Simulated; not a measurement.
**Molecular dynamics, with input and output: C$_{5}$H$_{8}$AlN (part 1 of 2)**

C$_{5}$H$_{8}$AlN, computed with RKS PBE/def2-SVP.

The geometry comes from this level: PBE0-D4/def2-TZVP. Figures and captions count atoms from 1; the log counts them from 0 in places.

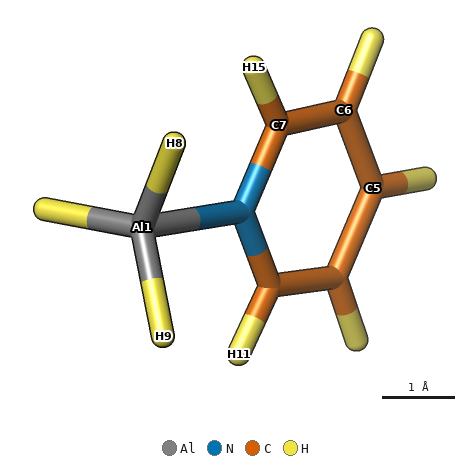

Figure 1. The input geometry (stick view, seen at a tilt; atoms are numbered from 1 in the order of the input). Sticks mark near contacts. Bond lengths as drawn: Al–H 1.60 to 1.61 Å, Al–N 2.03 Å, C–C 1.38 to 1.39 Å, C–H 1.08 Å and C–N 1.33 Å.

### The input
```yaml
crystal:
  periodic: [false, false, false]
  atoms:
    - {symbol: Al, position_ang: [-0.718504, 0.398420, 2.455990]}
    - {symbol: N, position_ang: [-0.135525, 0.107813, 0.531843]}
    - {symbol: C, position_ang: [0.883502, -0.706418, 0.251786]}
    - {symbol: C, position_ang: [1.277756, -0.970368, -1.045326]}
    - {symbol: C, position_ang: [0.591856, -0.365071, -2.085785]}
    - {symbol: C, position_ang: [-0.463457, 0.483081, -1.791716]}
    - {symbol: C, position_ang: [-0.795426, 0.695027, -0.467955]}
    - {symbol: H, position_ang: [-1.308255, 1.886404, 2.330076]}
    - {symbol: H, position_ang: [0.693322, 0.190511, 3.191778]}
    - {symbol: H, position_ang: [-1.794977, -0.776526, 2.642457]}
    - {symbol: H, position_ang: [1.386594, -1.141876, 1.107738]}
    - {symbol: H, position_ang: [2.110361, -1.636665, -1.229454]}
    - {symbol: H, position_ang: [0.878856, -0.549476, -3.114428]}
    - {symbol: H, position_ang: [-1.023917, 0.979595, -2.573024]}
    - {symbol: H, position_ang: [-1.604185, 1.354748, -0.174583]}
basis:
  gaussian: {orbitals: def2-SVP}
hamiltonian: {xc: {name: PBE}}
md: {timestep: 0.5 fs, n_steps: 20, ensemble: nve, temperature: 300, initial_velocities: maxwell_boltzmann, seed: 565}
```

Run as:
```bash
dft run in.yaml --threads 4 --pin off --events-out ev --progress --plain --max-ram 11315MiB
```

### Output
```
Functional definition: PBE
  name "PBE"
  cite "Perdew, Burke & Ernzerhof, Phys. Rev. Lett. 77, 3865 (1996) doi:10.1103/PhysRevLett.77.3865"
  parent pbe
  parameter kappa = 0.804
  parameter beta = 0.06672455060314922
  exchange = pbe_x(kappa = kappa, mu = beta*pi^2/3)
  correlation = pbe_c(beta = beta)
1619 factors; their error is unknown
mean field evaluation 1: about -13374.5316 eV, gradient 5.3e1 eV
mean field evaluation 2: about -13370.2157 eV, gradient 7.0e1 eV
mean field evaluation 4: about -13382.6187 eV, gradient 6.0e0 eV
mean field evaluation 8: about -13382.5957 eV, gradient 3.7e-1 eV
mean field evaluation 16: about -13382.5960 eV, gradient 1.7e-4 eV
mean field -13382.59598664 eV, -491.8013314596 hartree, gradient 2.0e-5 eV, S^2 0.000000; 0 other end points of the search recorded, 0 dependent functions left out
the calculation of the forces begins
reference -13382.59603278 eV, -491.8013331552 hartree; 29, 29 occupied and 113, 113 virtual orbitals, 1619 factors
md step     0: t =     0.00 fs  T =   300.0 K  F+E_penalty+E_count = -13382.59598664 eV  E_kin = 0.504114 eV  conserved = -13382.09187264 eV  (30 SCF iters)
these checks for a lower state are left out or cut short: starts, cluster_reference, orbital_swaps, neighbouring_geometries, increment
1619 factors; their error is unknown
mean field -13382.58991645 eV, -491.8011083843 hartree, gradient 5.7e-6 eV, S^2 0.000000; 0 other end points of the search recorded, 0 dependent functions left out
[... from here on the field's lines of each further geometry are left out, up to the last ...]
md step     1: t =     0.50 fs  T =   296.5 K  F+E_penalty+E_count = -13382.58991645 eV  E_kin = 0.498282 eV  conserved = -13382.09163448 eV  (34 SCF iters)
md step     2: t =     1.00 fs  T =   285.3 K  F+E_penalty+E_count = -13382.57071369 eV  E_kin = 0.479491 eV  conserved = -13382.09122283 eV  (34 SCF iters)
md step     3: t =     1.50 fs  T =   270.1 K  F+E_penalty+E_count = -13382.54461565 eV  E_kin = 0.453794 eV  conserved = -13382.09082205 eV  (34 SCF iters)
md step     4: t =     2.00 fs  T =   254.2 K  F+E_penalty+E_count = -13382.51771639 eV  E_kin = 0.427118 eV  conserved = -13382.09059798 eV  (34 SCF iters)
md step     5: t =     2.50 fs  T =   239.8 K  F+E_penalty+E_count = -13382.49349212 eV  E_kin = 0.402897 eV  conserved = -13382.09059552 eV  (34 SCF iters)
md step     6: t =     3.00 fs  T =   226.9 K  F+E_penalty+E_count = -13382.47208470 eV  E_kin = 0.381358 eV  conserved = -13382.09072686 eV  (34 SCF iters)
md step     7: t =     3.50 fs  T =   214.6 K  F+E_penalty+E_count = -13382.45154469 eV  E_kin = 0.360692 eV  conserved = -13382.09085290 eV  (34 SCF iters)
md step     8: t =     4.00 fs  T =   201.7 K  F+E_penalty+E_count = -13382.42987885 eV  E_kin = 0.338996 eV  conserved = -13382.09088244 eV  (34 SCF iters)
md step     9: t =     4.50 fs  T =   187.8 K  F+E_penalty+E_count = -13382.40646395 eV  E_kin = 0.315654 eV  conserved = -13382.09081001 eV  (34 SCF iters)
md step    10: t =     5.00 fs  T =   173.5 K  F+E_penalty+E_count = -13382.38221429 eV  E_kin = 0.291526 eV  conserved = -13382.09068870 eV  (34 SCF iters)
md step    11: t =     5.50 fs  T =   159.7 K  F+E_penalty+E_count = -13382.35885506 eV  E_kin = 0.268277 eV  conserved = -13382.09057801 eV  (34 SCF iters)
md step    12: t =     6.00 fs  T =   147.3 K  F+E_penalty+E_count = -13382.33805428 eV  E_kin = 0.247547 eV  conserved = -13382.09050734 eV  (35 SCF iters)
md step    13: t =     6.50 fs  T =   137.2 K  F+E_penalty+E_count = -13382.32097044 eV  E_kin = 0.230503 eV  conserved = -13382.09046744 eV  (35 SCF iters)
md step    14: t =     7.00 fs  T =   129.7 K  F+E_penalty+E_count = -13382.30833940 eV  E_kin = 0.217906 eV  conserved = -13382.09043299 eV  (35 SCF iters)
md step    15: t =     7.50 fs  T =   125.2 K  F+E_penalty+E_count = -13382.30080442 eV  E_kin = 0.210411 eV  conserved = -13382.09039315 eV  (34 SCF iters)
md step    16: t =     8.00 fs  T =   124.2 K  F+E_penalty+E_count = -13382.29902784 eV  E_kin = 0.208654 eV  conserved = -13382.09037407 eV  (34 SCF iters)
md step    17: t =     8.50 fs  T =   126.7 K  F+E_penalty+E_count = -13382.30327421 eV  E_kin = 0.212845 eV  conserved = -13382.09042939 eV  (33 SCF iters)
md step    18: t =     9.00 fs  T =   132.1 K  F+E_penalty+E_count = -13382.31263332 eV  E_kin = 0.222039 eV  conserved = -13382.09059462 eV  (34 SCF iters)
md step    19: t =     9.50 fs  T =   139.1 K  F+E_penalty+E_count = -13382.32454116 eV  E_kin = 0.233701 eV  conserved = -13382.09084051 eV  (34 SCF iters)
the calculation of the forces begins
reference -13382.33531441 eV, -491.7917519320 hartree; 29, 29 occupied and 113, 113 virtual orbitals, 1619 factors
1619 factors; their error is unknown
mean field evaluation 192: about -13382.4312 eV, gradient 1.0e-1 eV
mean field -13382.33526717 eV, -491.7917501960 hartree, gradient 1.9e-5 eV, S^2 0.000000; 1 other end points of the search recorded, 0 dependent functions left out
the calculation of the forces begins
reference -13382.33531441 eV, -491.7917519320 hartree; 29, 29 occupied and 113, 113 virtual orbitals, 1619 factors
md step    20: t =    10.00 fs  T =   145.3 K  F+E_penalty+E_count = -13382.33526717 eV  E_kin = 0.244200 eV  conserved = -13382.09106736 eV  (32 SCF iters)
```

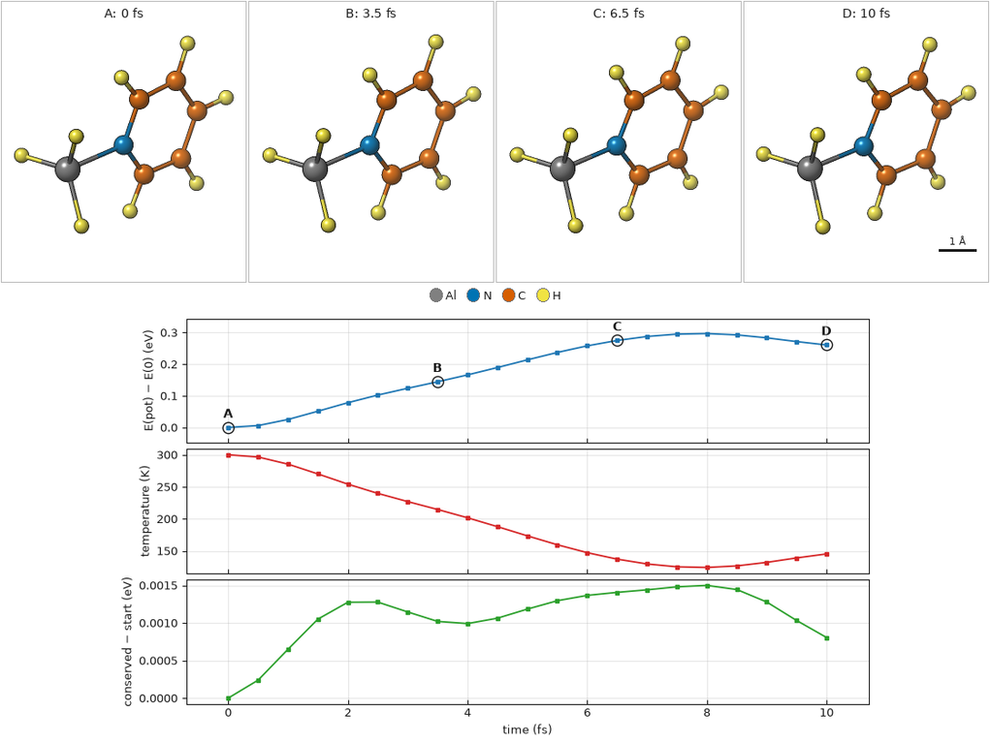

Figure 2. Frames of the molecular dynamics (ball-and-stick, seen at a tilt) above the curves, on which the letters mark them. The trajectory kept here has 21 frames over 10 fs. The temperature starts at 300 K, ranges from 124 to 300 K and averages 140 K over the second half. The potential energy ends 0.261 eV above its first value. The conserved quantity stays within 0.0015 eV. After an unweighted best fit of the last frame on the first, the root-mean-square displacement is 0.08 Å.

```
Total energy: -13382.33531441 eV, -491.7917519320 hartree
Atom 0 at    -0.737832     0.414851     2.452396 Å, force    -0.233104    -0.042354     1.068438 eV/Å
Atom 1 at    -0.154094     0.103558     0.611901 Å, force     1.537065    -0.707355    -2.491203 eV/Å
Atom 2 at     0.909409    -0.740072     0.257980 Å, force    -0.721780     1.233271    -0.823983 eV/Å
Atom 3 at     1.326769    -0.973102    -1.088401 Å, force    -1.638180     0.331280     0.390845 eV/Å
Atom 4 at     0.599930    -0.371090    -2.160792 Å, force    -0.608998     0.163420     1.638813 eV/Å
Atom 5 at    -0.479812     0.468832    -1.791689 Å, force     1.316647    -0.099732     1.123554 eV/Å
Atom 6 at    -0.780190     0.719325    -0.432250 Å, force    -0.222544    -0.868431    -0.448270 eV/Å
Atom 7 at    -1.359684     1.918026     2.343225 Å, force     0.033642    -0.142367    -0.011005 eV/Å
Atom 8 at     0.684901     0.244812     3.260287 Å, force    -0.247350    -0.011454    -0.125165 eV/Å
Atom 9 at    -1.828165    -0.813402     2.608262 Å, force     0.194734     0.237621     0.024684 eV/Å
Atom 10 at     1.472105    -1.144827     1.096715 Å, force     0.076643    -0.322310     0.381657 eV/Å
Atom 11 at     2.070542    -1.743695    -1.283868 Å, force     0.535303    -0.035482     0.010320 eV/Å
Atom 12 at     0.781826    -0.563122    -3.217204 Å, force     0.364777    -0.128403    -0.296738 eV/Å
Atom 13 at    -1.012874     1.074047    -2.496956 Å, force    -0.625886     0.256426    -0.918281 eV/Å
Atom 14 at    -1.671031     1.339760    -0.238721 Å, force     0.239029     0.135872     0.476333 eV/Å
Dipole moment:     0.437415    -0.243242    -1.499741 e Å
```

### Trajectory as extended XYZ (Å, eV, eV/Å), 21 frames, from step=0 to step=20
```
15
Properties=species:S:1:pos:R:3:forces:R:3 step=0 time_fs=0.0 energy=-13382.59599 temperature=300.0
Al   -0.7185    0.3984    2.4560   -0.0429   0.0645   0.2270
N    -0.1355    0.1078    0.5318   -0.1749   0.1005   0.6030
C     0.8835   -0.7064    0.2518    0.2222  -0.1925   0.1933
C     1.2778   -0.9704   -1.0453    0.2117  -0.1742  -0.0781
C     0.5919   -0.3651   -2.0858    0.0914  -0.0578  -0.3264
C    -0.4635    0.4831   -1.7917   -0.1325   0.1129  -0.2259
C    -0.7954    0.6950   -0.4680   -0.2726   0.2213  -0.0186
H    -1.3083    1.8864    2.3301   -0.0698   0.1574  -0.0021
H     0.6933    0.1905    3.1918    0.1444  -0.0242   0.0904
H    -1.7950   -0.7765    2.6425   -0.1230  -0.1361   0.0177
H     1.3866   -1.1419    1.1077    0.3094  -0.2646   0.4939
H     2.1104   -1.6367   -1.2295    0.4749  -0.3801  -0.1055
H     0.8789   -0.5495   -3.1144    0.1610  -0.1042  -0.5785
H    -1.0239    0.9796   -2.5730   -0.3195   0.2831  -0.4460
H    -1.6042    1.3547   -0.1746   -0.4798   0.3940   0.1556
15
Properties=species:S:1:pos:R:3:forces:R:3 step=1 time_fs=0.5 energy=-13382.58992 temperature=296.5
Al   -0.7193    0.3989    2.4555   -0.0651   0.1480   0.2283
N    -0.1385    0.1090    0.5369    0.1395  -0.1220   0.4308
C     0.8859   -0.7096    0.2503   -0.0177   0.0630   0.3357
C     1.2796   -0.9689   -1.0475    0.1826  -0.2356  -0.0424
C     0.5944   -0.3668   -2.0885   -0.2107   0.1584  -0.2832
C    -0.4651    0.4817   -1.7904   -0.1335   0.2361  -0.4905
C    -0.7934    0.6963   -0.4650    0.0117  -0.0930  -0.2673
H    -1.3105    1.8880    2.3305   -0.0648   0.1424  -0.0005
H     0.6869    0.1945    3.1918    0.2024  -0.0344   0.1193
H    -1.7911   -0.7724    2.6394   -0.1767  -0.1933   0.0302
H     1.3916   -1.1387    1.1091    0.2898  -0.2741   0.4452
H     2.1029   -1.6437   -1.2334    0.5435  -0.4000  -0.1040
H     0.8663   -0.5461   -3.1205    0.2309  -0.1474  -0.6095
H    -1.0284    0.9948   -2.5757   -0.1030   0.0500  -0.1465
H    -1.6011    1.3443   -0.1908   -0.8290   0.7019   0.3544
15
Properties=species:S:1:pos:R:3:forces:R:3 step=2 time_fs=1.0 energy=-13382.57071 temperature=285.3
Al   -0.7201    0.3994    2.4549   -0.0882   0.2299   0.2342
N    -0.1415    0.1101    0.5420    0.4349  -0.3282   0.2548
C     0.8882   -0.7128    0.2488   -0.2171   0.2843   0.5107
C     1.2814   -0.9675   -1.0497    0.1977  -0.3316  -0.0172
C     0.5969   -0.3685   -2.0913   -0.4866   0.3564  -0.2966
C    -0.4668    0.4804   -1.7892   -0.1286   0.3614  -0.7412
C    -0.7914    0.6976   -0.4621    0.2389  -0.3538  -0.4792
H    -1.3130    1.8899    2.3310   -0.0581   0.1234   0.0012
H     0.6811    0.1984    3.1922    0.2547  -0.0437   0.1456
H    -1.7876   -0.7688    2.6363   -0.2261  -0.2458   0.0420
H     1.3974   -1.1362    1.1115    0.2456  -0.2629   0.3569
H     2.0968   -1.6517   -1.2375    0.5633  -0.3808  -0.0917
H     0.8543   -0.5431   -3.1280    0.2827  -0.1790  -0.5802
H    -1.0331    1.0101   -2.5788    0.1040  -0.1825   0.1400
H    -1.5999    1.3355   -0.2062   -1.1169   0.9529   0.5208
15
Properties=species:S:1:pos:R:3:forces:R:3 step=3 time_fs=1.5 energy=-13382.54462 temperature=270.1
Al   -0.7210    0.3999    2.4544   -0.1120   0.3073   0.2457
N    -0.1444    0.1112    0.5472    0.7078  -0.5155   0.0758
C     0.8905   -0.7160    0.2475   -0.3757   0.4716   0.7074
C     1.2834   -0.9662   -1.0519    0.2526  -0.4601  -0.0022
C     0.5993   -0.3701   -2.0941   -0.7331   0.5327  -0.3643
C    -0.4685    0.4791   -1.7882   -0.1045   0.4737  -0.9552
C    -0.7894    0.6988   -0.4592    0.3574  -0.5225  -0.6396
H    -1.3155    1.8922    2.3315   -0.0500   0.1008   0.0031
H     0.6758    0.2021    3.1929    0.2993  -0.0517   0.1682
H    -1.7846   -0.7657    2.6334   -0.2690  -0.2914   0.0525
H     1.4037   -1.1344    1.1148    0.1810  -0.2353   0.2370
H     2.0920   -1.6606   -1.2419    0.5357  -0.3219  -0.0687
H     0.8430   -0.5405   -3.1369    0.3177  -0.1991  -0.4911
H    -1.0376    1.0249   -2.5815    0.2847  -0.3969   0.3900
H    -1.6015    1.3290   -0.2204   -1.2918   1.1083   0.6415
15
Properties=species:S:1:pos:R:3:forces:R:3 step=4 time_fs=2.0 energy=-13382.51772 temperature=254.2
Al   -0.7218    0.4005    2.4540   -0.1359   0.3774   0.2639
N    -0.1471    0.1121    0.5523    0.9557  -0.6822  -0.1049
C     0.8928   -0.7190    0.2463   -0.4965   0.6273   0.9110
C     1.2853   -0.9650   -1.0541    0.3371  -0.6139   0.0039
C     0.6015   -0.3717   -2.0970   -0.9490   0.6851  -0.4754
C    -0.4702    0.4780   -1.7873   -0.0545   0.5626  -1.1184
C    -0.7873    0.6998   -0.4566    0.3311  -0.5742  -0.7426
H    -1.3182    1.8947    2.3319   -0.0409   0.0754   0.0051
H     0.6712    0.2058    3.1940    0.3345  -0.0584   0.1861
H    -1.7823   -0.7634    2.6306   -0.3038  -0.3281   0.0617
H     1.4105   -1.1331    1.1187    0.1023  -0.1967   0.0970
H     2.0885   -1.6702   -1.2464    0.4680  -0.2275  -0.0364
H     0.8324   -0.5384   -3.1469    0.3390  -0.2087  -0.3509
H    -1.0414    1.0388   -2.5833    0.4290  -0.5812   0.5890
H    -1.6061    1.3252   -0.2330   -1.3161   1.1433   0.7109
15
Properties=species:S:1:pos:R:3:forces:R:3 step=5 time_fs=2.5 energy=-13382.49349 temperature=239.8
Al   -0.7226    0.4011    2.4535   -0.1596   0.4375   0.2896
N    -0.1497    0.1130    0.5575    1.1771  -0.8274  -0.2869
C     0.8949   -0.7220    0.2453   -0.5846   0.7554   1.1054
C     1.2873   -0.9639   -1.0563    0.4367  -0.7815   0.0035
C     0.6036   -0.3730   -2.1000   -1.1346   0.8126  -0.6126
C    -0.4719    0.4769   -1.7867    0.0234   0.6222  -1.2231
C    -0.7851    0.7008   -0.4540    0.1519  -0.5071  -0.7922
H    -1.3210    1.8973    2.3324   -0.0309   0.0479   0.0073
H     0.6675    0.2093    3.1955    0.3588  -0.0635   0.1986
H    -1.7807   -0.7618    2.6279   -0.3288  -0.3544   0.0691
H     1.4175   -1.1323    1.1228    0.0167  -0.1530  -0.0503
H     2.0861   -1.6804   -1.2510    0.3715  -0.1062   0.0027
H     0.8227   -0.5368   -3.1578    0.3505  -0.2101  -0.1741
H    -1.0441    1.0513   -2.5837    0.5320  -0.7275   0.7298
H    -1.6139    1.3241   -0.2439   -1.1799   1.0551   0.7331
15
Properties=species:S:1:pos:R:3:forces:R:3 step=6 time_fs=3.0 energy=-13382.47208 temperature=226.9
Al   -0.7235    0.4017    2.4531   -0.1826   0.4857   0.3232
N    -0.1521    0.1137    0.5626    1.3711  -0.9505  -0.4697
C     0.8969   -0.7247    0.2445   -0.6465   0.8607   1.2753
C     1.2894   -0.9630   -1.0585    0.5351  -0.9492  -0.0003
C     0.6054   -0.3743   -2.1031   -1.2906   0.9151  -0.7551
C    -0.4736    0.4760   -1.7863    0.1281   0.6498  -1.2655
C    -0.7829    0.7017   -0.4516   -0.1565  -0.3431  -0.7998
H    -1.3238    1.9001    2.3329   -0.0204   0.0191   0.0094
H     0.6646    0.2127    3.1976    0.3710  -0.0671   0.2049
H    -1.7799   -0.7611    2.6254   -0.3430  -0.3690   0.0747
H     1.4245   -1.1318    1.1268   -0.0687  -0.1098  -0.1922
H     2.0846   -1.6909   -1.2556    0.2596   0.0309   0.0452
H     0.8138   -0.5358   -3.1692    0.3559  -0.2054   0.0211
H    -1.0456    1.0621   -2.5823    0.5917  -0.8312   0.8095
H    -1.6245    1.3255   -0.2531   -0.9041   0.8640   0.7194
```
